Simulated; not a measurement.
# Grüneisen parameters and expansion of SnTe (Fm-3m)

Wanted: mode Grüneisen parameters of SnTe and a free-energy fit over volumes.

Main program and level: unnamed code; DFT PBEsol, scalar-relativistic, plane waves, PAW; PAW set soft_1.

The database entry behind the starting cell differs from later determinations by our own check (about 0.3 % short), so it need not match the best structure at ambient conditions.

### 1. The structure

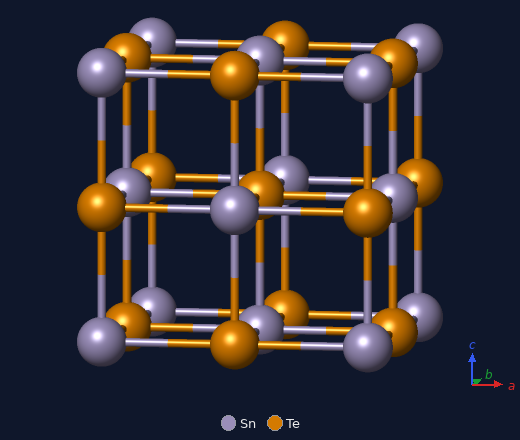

The starting structure, seen slightly off an axis (tin purple, tellurium orange). This picture shows the conventional cell, with its axes. Some periodic images of atoms are drawn too.

### 2. Probe on a coarse mesh

A cheap single point shows whether the cell is a metal or an insulator and how far it is from rest; that sets the k-mesh and the occupations of what follows.

input.yaml reads:

```yaml
crystal:
  lattice:
    - [0.0, 3.15085, 3.15085]
    - [3.15085, 0.0, 3.15085]
    - [3.15085, 3.15085, 0.0]
  atoms:
    - { symbol: Sn, position: [0.0, 0.0, 0.0] }
    - { symbol: Te, position: [0.5, 0.5, 0.5] }
kpoints:
  mp_grid: { grid: [6, 6, 6] }
hamiltonian:
  xc: pbesol
  pseudopotentials: { kind: paw, paw: { folder: soft_1 }, xc_functional: pbe }
scf:
  occupations: { method: gaussian, width: 0.1 }
  lower_state_search: "off"
output:
  forces: true
  stress: true
  eigenvalues: true
```

Run with:

```sh
$ dft run input.yaml --threads 8 --pin off --max-ram 16384MiB --backend cpu --events-out ev --progress --plain --runs-dir out
```

Numbers of over 12 decimals in the logs are rounded to 6 here.

The log of the run:

```text
Engine: dft, aarch64-unknown-linux-gnu
Pseudopotentials: kind: paw
Pseudopotential: Sn, paw, valence charge 14, recommended cutoff 420 eV (normal), soft_1/Sn.paw
Pseudopotential: Te, paw, valence charge 16, recommended cutoff 420 eV (normal), soft_1/Te.paw
Functional definition: PBEsol
  exchange = pbesol_x
  correlation = pbesol_c
Crystal: 2 atoms, lattice volume = 62.562 Å³
Basis set: ecut = 420 eV, 1243 PW (Γ), exchange–correlation on 60×60×60 points (8 copies of the dense FFT grid, shifted against one another)
Bands: 19, of which v1, the nominal top of the filled ones, is band 15 counted from 1 (14 counted from 0)
Symmetry: 48 space group operations
Space group: Fm-3m (ITA 225), of the structure as read, at distance tolerance 4.0e-5 Å
k-points: 16 of 216
Non-local potential: Sn, projectors of the file, l = 0: 2, l = 1: 2, l = 2: 2, l = 3: 1
Non-local potential: Te, projectors of the file, l = 0: 2, l = 1: 2, l = 2: 2, l = 3: 1
PAW form: soft (Blöchl's): semilocal exchange-correlation on the pseudo side does not see the compensation charge
PAW frozen core: Sn, regenerated for the run's functional, and the local potential with it (the file was generated under x = pbe(κ = 0.804, μ = 0.219515), c = pbe(β = 0.066725))
PAW frozen core: Te, regenerated for the run's functional, and the local potential with it (the file was generated under x = pbe(κ = 0.804, μ = 0.219515), c = pbe(β = 0.066725))
PAW one-centre angular grid: Sn, 590 points (default); XC on 64 Gauss nodes
PAW one-centre angular grid: Te, 590 points (default); XC on 64 Gauss nodes
Initial density: superposition of atomic densities (chi_scale 0.1, normalization cell, long waves kept (reshape's long-wave potential 0.00 eV rms))
Initial wavefunctions: pseudopotential atomic-orbital guess
Functional: x = pbesol(κ = 0.804, μ = 0.123457), c = pbesol(β = 0.046)
SCF iter   1: F=—  HF=-12852.016562 eV  |F-HF|=—  |Δ(HF+E_count)|=         —  Δρ=1.05e-2  dr2=6.96e-2  ethr=3.10e-3  ⟨swp⟩=7.2  Hψ=1680  notcnv=0
preconditioner: auto → none  [insulator: Δε(μ)=0.154 eV  Ē_g=8.678 eV  σ=0.100 eV  W_gap=0.72  n_scr=14 (ndim 8)  ℏωp=14.8 eV  f_vac=0.000  D(μ)=0.23/eV (n_scr^D=0)  ε∞_Penn≈3.9]
SCF iter   2: F=—  HF=-12852.010010 eV  |F-HF|=—  |Δ(HF+E_count)|=   6.55e-3  Δρ=5.27e-3  dr2=1.85e-2  ethr=2.32e-4  ⟨swp⟩=1.3  Hψ=444  notcnv=0
SCF iter   3: F=—  HF=-12852.009523 eV  |F-HF|=—  |Δ(HF+E_count)|=   4.86e-4  Δρ=4.05e-4  dr2=4.34e-5  ethr=6.16e-5  ⟨swp⟩=2.7  Hψ=516  notcnv=0
SCF iter   4: F=—  HF=-12852.009539 eV  |F-HF|=—  |Δ(HF+E_count)|=   1.62e-5  Δρ=1.12e-4  dr2=7.01e-6  ethr=1.45e-7  ⟨swp⟩=2.0  Hψ=544  notcnv=0
iter 5 did not close the SCF: its close was put off for the readings that it lacked (scf_convergence_deferred on its scf_iter line)
SCF iter   5: F=-12852.009535 eV  HF=-12852.009535 eV  |F-HF|=3.11e-7  |Δ(HF+E_count)|=   4.73e-6  Δρ=2.37e-5  dr2=9.10e-8  ethr=2.34e-8  ⟨swp⟩=2.0  Hψ=548  notcnv=0
SCF iter   6: F=-12852.009535 eV  HF=-12852.009535 eV  |F-HF|=2.14e-9  |Δ(HF+E_count)|=   3.30e-7  Δρ=6.16e-6  dr2=1.42e-8  ethr=3.03e-10  ⟨swp⟩=4.8  Hψ=1727  notcnv=0
SCF 1 converged in 6 iterations: F = -12852.009535 eV  dr2 = 1.42e-8
  greatest PAW one-centre occupation: 0.998 electrons in one spin orbital (limit 2), on the Te atom at site 1 (counted from 0), in its partial waves of l = 2
SCF converged after 6 iterations
Free energy (F): -12852.009535 eV
Harris-Foulkes:  -12852.009535 eV  (|F-HF|=2.14e-9)
Internal energy: -12852.008269 eV  (E = F + TS)
E sigma→0 (E₀):  -12852.008902 eV
Entropy (-TS):   -0.001266 eV (-0.633 meV/atom)
Fermi energy:    9.564921 eV
--- Per-component energies (eV) ---
  E_band       = -356.278434
  E_kinetic    = 339.191026
  E_local      = -2683.688025  (includes V_loc(G=0)·N_el)
  E_nonlocal   = 215.401749
  E_hartree    = 1336.489456
  E_xc         = -246.369179
  E_vxc        = -182.325330  (∫ρ·V_xc dr)
  E_paw        = -8888.202801  (= ΣΔE_a)
  E_vpaw       = -717.831318  (= ΣTr[D̂ρ^β])
  E_aug_tail   = 0.000379  (compensation charges beyond the density's cutoff)
  E_ewald      = -2925.490525
  E_core_change = 0.659651  (= ΣΔE_core)
  E_smearing   = -0.001266  (= −TS)
  E_closure    = -0.000000  (closes the sum)
  Σ components = -12852.009535   (vs F -12852.009535, Δ=0.00e0)
--- Forces (eV/Å), atoms counted from 1 ---
  atom   1  Sn    -0.00000000     0.00000000    -0.00000000
  atom   2  Te     0.00000000     0.00000000    -0.00000000
  max |Σ_I F_I| component: 2.46e-29 eV/Å
--- Stress (GPa, compression-positive) ---
       -0.325850       0.000000      -0.000000
        0.000000      -0.325850      -0.000000
        0.000000       0.000000      -0.325850
  P = ⅓ Tr σ = -0.3259 GPa (-3.259 kbar)
--- Band table (eV; the first three rows and the last of 16) ---
  k-point 0: bands = [... 11 lower, 4.8229, 7.4144, 7.4144, 7.4144, 12.8785, 12.8785, 12.8785, 14.2859]
  k-point 1: bands = [... 11 lower, 3.7157, 7.4566, 7.4566, 8.1437, 11.8340, 11.8340, 11.8608, 14.2440]
  k-point 2: bands = [... 11 lower, 2.0437, 7.6112, 7.6112, 8.9173, 10.4848, 10.4848, 10.5145, 15.3470]
  k-point 15: bands = [... 11 lower, 2.3330, 4.3007, 5.1854, 7.6548, 11.6445, 12.9383, 14.9242, 15.1132]
```

Run time: 0.38 s. Hardware: 8 threads of Arm Neoverse V2, shared host; peak memory 0.35 GiB.

Reading the cycles: dr2 is the Hartree energy of the density residual (eV), the measure of convergence; HF is the Harris–Foulkes estimate of the energy, which meets the free energy F at convergence.

Numbers from this step:

```yaml
pressure: -0.3259 GPa
volume_per_atom: 31.28 Å³/atom
gap_on_the_k_mesh: 0.1415 eV
```

The start is under -0.33 GPa at this level and looks like an insulator or semiconductor on this mesh.

### 3. Finding the static equilibrium

Phonons are second derivatives about a minimum, so cell and atoms are relaxed first, inside the symmetry of the start.

input.yaml, the sections that differ from step 2:

```yaml
kpoints:
  mp_grid: { grid: [10, 10, 10] }
scf:
  occupations: { method: gaussian, width: 0.01 }
  lower_state_search: "off"
output:
  forces: true
  stress: true
  eigenvalues: true
  write_density: true
  write_potential: true
  elf: true
  volumetric_format: npy
relax:
  adjacent_minimum: "off"
  f_tol: 0.005
  max_steps: 80
  cell: { stress_tol: 0.05 }
# crystal, hamiltonian: as in step 2
```

The log of the run:

```text
[...]
Crystal: 2 atoms, lattice volume = 62.562 Å³
Basis set: ecut = 420 eV, 1243 PW (Γ), exchange–correlation on 60×60×60 points (8 copies of the dense FFT grid, shifted against one another)
Bands: 19, of which v1, the nominal top of the filled ones, is band 15 counted from 1 (14 counted from 0)
Symmetry: 48 space group operations
[...]
k-points: 47 of 1000
[...]
SCF iter   1: F=—  HF=-12852.013088 eV  |F-HF|=—  |Δ(HF+E_count)|=         —  Δρ=1.07e-2  dr2=7.16e-2  ethr=3.10e-3  ⟨swp⟩=7.5  Hψ=5144  notcnv=0
[...]
SCF iter   6: F=-12852.007182 eV  HF=-12852.007182 eV  |F-HF|=7.04e-9  |Δ(HF+E_count)|=   3.30e-7  Δρ=6.21e-6  dr2=1.57e-8  ethr=3.33e-10  ⟨swp⟩=10.8  Hψ=7233  notcnv=0
SCF 1 converged in 6 iterations: F = -12852.007182 eV  dr2 = 1.57e-8
[...]
relax step   1: F+E_penalty+E_count = -12852.00718223 eV  Δ(F+E_penalty+E_count) = +0.000e0 eV  max|allowed force component| = 1.509e-29 eV/Å  Δτ_max = 0.0000 Å  P = -0.300 GPa  Ω = 62.562 Å³  (6 SCF iters, dr2 threshold 1.00e-7 eV, accepted)
Crystal: 2 atoms, lattice volume = 62.017 Å³
[...]
iter 1 solved again at ethr=4.41e-7 eV; its pass at ethr=3.10e-3 eV (dr2=1.32e-4 eV) is discarded
[...]
SCF iter   6: F=-12852.007575 eV  HF=-12852.007575 eV  |F-HF|=3.64e-12  |Δ(HF+E_count)|=  1.16e-10  Δρ=7.94e-8  dr2=6.27e-12  ethr=1.00e-12  ⟨swp⟩=5.0  Hψ=4490  notcnv=0
SCF 2 converged in 6 iterations: F = -12852.007575 eV  dr2 = 6.27e-12
relax step   2: F+E_penalty+E_count = -12852.00757536 eV  Δ(F+E_penalty+E_count) = -3.931e-4 eV  max|allowed force component| = 4.562e-29 eV/Å  Δτ_max = 0.0000 Å  P = +0.111 GPa  Ω = 62.017 Å³  energy of the carried Pulay correction = +6.522e-5 eV  (6 SCF iters, dr2 threshold 2.00e-7 eV, accepted)
Crystal: 2 atoms, lattice volume = 62.163 Å³
[...]
SCF iter   6: F=-12852.007608 eV  HF=-12852.007608 eV  |F-HF|=0.00e0  |Δ(HF+E_count)|=  9.09e-12  Δρ=2.20e-8  dr2=2.32e-13  ethr=1.00e-12  ⟨swp⟩=5.3  Hψ=3952  notcnv=0
SCF 3 converged in 6 iterations: F = -12852.007608 eV  dr2 = 2.32e-13
relax step   3: F+E_penalty+E_count = -12852.00760785 eV  Δ(F+E_penalty+E_count) = -3.249e-5 eV  max|allowed force component| = 6.258e-29 eV/Å  Δτ_max = 0.0000 Å  P = -0.001 GPa  Ω = 62.163 Å³  energy of the carried Pulay correction = +4.762e-5 eV  (6 SCF iters, accepted)
[...]
SCF iter   1: F=—  HF=-12852.007553 eV  |F-HF|=—  |Δ(HF+E_count)|=         —  Δρ=5.23e-6  dr2=3.11e-9  ethr=1.50e-7  ⟨swp⟩=3.0  Hψ=7813  notcnv=0
eigensolver tolerance schedule: the retry pair's looser diagonalisation over-reported the residual by 14446.56 of it (diagonalisation noise at 2.32 of the residual, at the tolerance the schedule requests for it); recorded, not acted on — ethr = c·dr2/N_el stays at c = 1.0e-1
SCF iter   2: F=—  HF=-12852.007557 eV  |F-HF|=—  |Δ(HF+E_count)|=   3.93e-6  Δρ=2.50e-6  dr2=7.02e-10  ethr=1.04e-11  ⟨swp⟩=3.2  Hψ=2078  notcnv=0
[...]
SCF iter   8: F=-12852.007557 eV  HF=-12852.007557 eV  |F-HF|=3.64e-12  |Δ(HF+E_count)|=  3.64e-12  Δρ=2.37e-10  dr2=6.07e-17  ethr=1.00e-12  ⟨swp⟩=3.1  Hψ=2700  notcnv=0
SCF 4 converged in 8 iterations: F = -12852.007557 eV  dr2 = 6.07e-17
relax step   4: F+E_penalty+E_count = -12852.00755732 eV  Δ(F+E_penalty+E_count) = +5.052e-5 eV  max|allowed force component| = 2.932e-29 eV/Å  Δτ_max = 0.0000 Å  P = -0.001 GPa  Ω = 62.163 Å³  stress off target by 1.30e-3 GPa  SCF on the basis re-selected at this cell (its energy is not comparable with the rows above)  (8 SCF iters)
basis re-selected at this cell: Δ(F+E_penalty+E_count) = +5.052e-5 eV, ΔP = -0.000 GPa vs the last step (what re-selecting the basis moved, of the pressure what is left beyond the Pulay correction that the steps carried, after the strain that the cell walked since its last selection, with what the two solves' SCF thresholds leave and, on support functions, any second-order correction that the steps lacked; it is no m [...]
SCF converged after 8 iterations
Free energy (F): -12852.007557 eV
[...]
Internal energy: -12852.007557 eV  (E = F + TS)
E sigma→0 (E₀):  -12852.007557 eV
Fermi energy:    9.672372 eV
[...]
--- Stress (GPa, compression-positive) ---
       -0.001297      -0.000000      -0.000000
       -0.000000      -0.001297      -0.000000
       -0.000000      -0.000000      -0.001297
  P = ⅓ Tr σ = -0.0013 GPa (-0.013 kbar)
--- Band table (eV; the first three rows and the last of 47) ---
  k-point 0: bands = [... 11 lower, 4.9523, 7.4974, 7.4974, 7.4974, 12.9945, 12.9945, 12.9945, 14.3748]
  k-point 1: bands = [... 11 lower, 4.4604, 7.5114, 7.5114, 7.8496, 12.5207, 12.5207, 12.5347, 14.2913]
  k-point 2: bands = [... 11 lower, 3.4700, 7.5608, 7.5608, 8.4341, 11.6387, 11.6387, 11.6794, 14.4363]
  k-point 46: bands = [... 11 lower, 2.3049, 4.5057, 5.0520, 8.3100, 11.0670, 13.4955, 14.8875, 15.2777]
--- Relaxed structure (3 steps of the walk, 3 accepted, 1 SCFs on fresh bases) ---
  F+E_penalty+E_count = -12852.00755732 eV   max|allowed force component| = 2.932e-29 eV/Å   (the final SCF, on the basis selected at the relaxed cell)
  cell:  # Å, volume = 62.1630 Å³
    - [0, 3.144131, 3.144131]
    - [3.144131, 0, 3.144131]
    - [3.144131, 3.144131, 0]
  atoms:
    - { symbol: Sn, position: [0, 0, 0] }
    - { symbol: Te, position: [0.500000, 0.500000, 0.500000] }
```

It took 2.4 s on 8 threads; peak memory 0.42 GiB; 15 s of CPU time.

The steps of the relaxation:

| step | energy less that of the first step (eV) | largest force component (eV/Å) | pressure (GPa) | volume (Å³) |
| --- | --- | --- | --- | --- |
| 1 | 0.0000 | 0.0000 | -0.30 | 62.56 |
| 2 | -0.0004 | 0.0000 | 0.11 | 62.02 |
| 3 | -0.0004 | 0.0000 | 0.00 | 62.16 |
| 4* | -0.0004 | 0.0000 | 0.00 | 62.16 |

Relaxation steps marked * repeat the geometry before them on a plane-wave basis chosen anew for their cell, so energy and pressure can jump there.

Forces are held to the 48 operations that the run works with; a distortion that breaks them can't arise in this run.

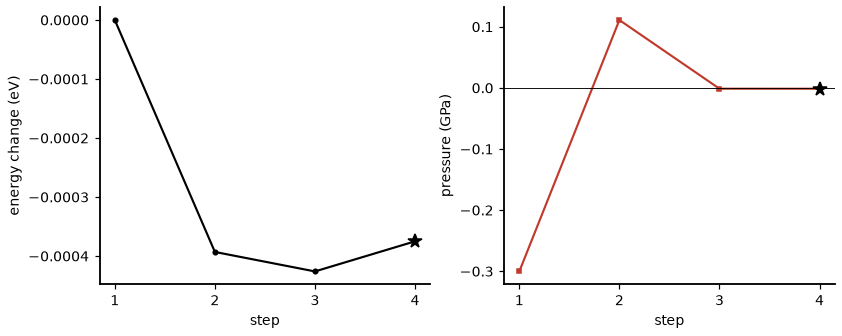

Energy and pressure along the relaxation. Stars mark steps on a basis chosen anew.

| conventional cell, symmetrised | before | after | change |
| --- | --- | --- | --- |
| a (Å) | 6.302 | 6.288 | -0.2 % |
| b (Å) | 6.302 | 6.288 | -0.2 % |
| c (Å) | 6.302 | 6.288 | -0.2 % |
| volume (Å³/atom) | 31.28 | 31.08 | -0.6 % |

Final coordinates:

```cif
data_structure
_symmetry_space_group_name_H-M 'P 1'
_symmetry_Int_Tables_number 1
_cell_length_a 4.4465
_cell_length_b 4.4465
_cell_length_c 4.4465
_cell_angle_alpha 60.000
_cell_angle_beta 60.000
_cell_angle_gamma 60.000
_cell_volume 62.16
loop_
_atom_site_label
_atom_site_type_symbol
_atom_site_fract_x
_atom_site_fract_y
_atom_site_fract_z
_atom_site_occupancy
Sn1 Sn 0.00000 0.00000 0.00000 1
Te2 Te 0.50000 0.50000 0.50000 1
```

Numbers from this step:

| Item | Value |
| --- | --- |
| pressure | -0.001297 GPa |
| gap on the k-mesh | 0.1604 eV |
| volume per atom | 31.08 Å³/atom |

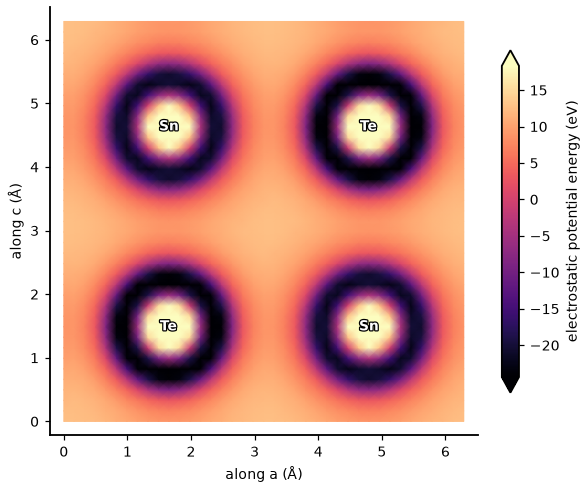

Electrostatic potential energy in the ac plane of the conventional cell at fractional y = 0.000, with atoms of Sn and Te within 0.2 Å of it. With pseudopotentials it is smooth inside the atoms' cores, unlike the true potential. The map starts off the cell's origin, so that atoms lie inside it.

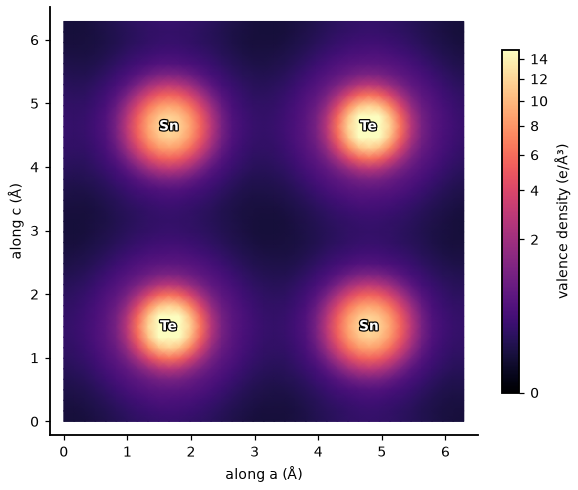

Valence density in the ac plane of the conventional cell at fractional y = 0.000, with atoms of Sn and Te within 0.2 Å of it. It is the smooth field of the valence electrons, not physical close to the nuclei. The map starts off the cell's origin, so that atoms lie inside it. The colour scale is stretched toward low values.

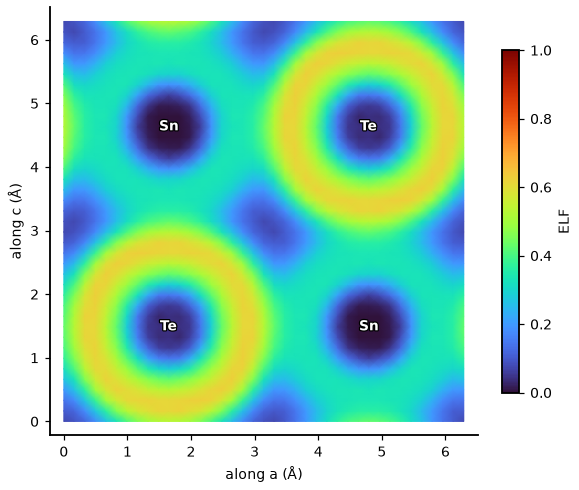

ELF in the ac plane of the conventional cell at fractional y = 0.000, with atoms of Sn and Te within 0.2 Å of it. It is the smooth field of the valence electrons, not physical close to the nuclei. The map starts off the cell's origin, so that atoms lie inside it.

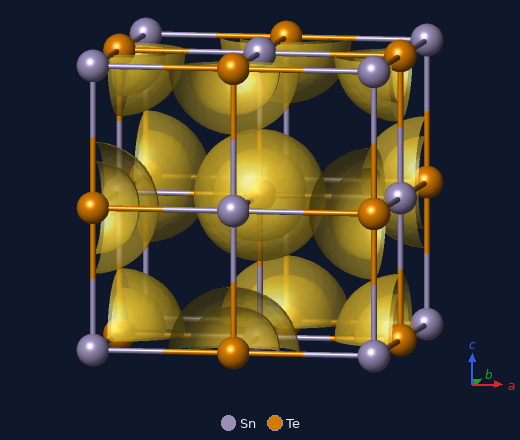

Surface of ELF = 0.55.

[end of part 1 of 4]

[Logs are printed without paths, hosts, clocks, repeated set-up lines and the standing remarks that a program may print on its own settings, such as how far it seeks lower states.]

[Hosts, paths, dates, database ids (printed as entryN), source tags and the programs' standing remarks are cut or masked in the printed files.]

[A step with changed settings may run another functional than the one named; its input shows which.]

[Of the runs on displaced cells, only some may be shown.]
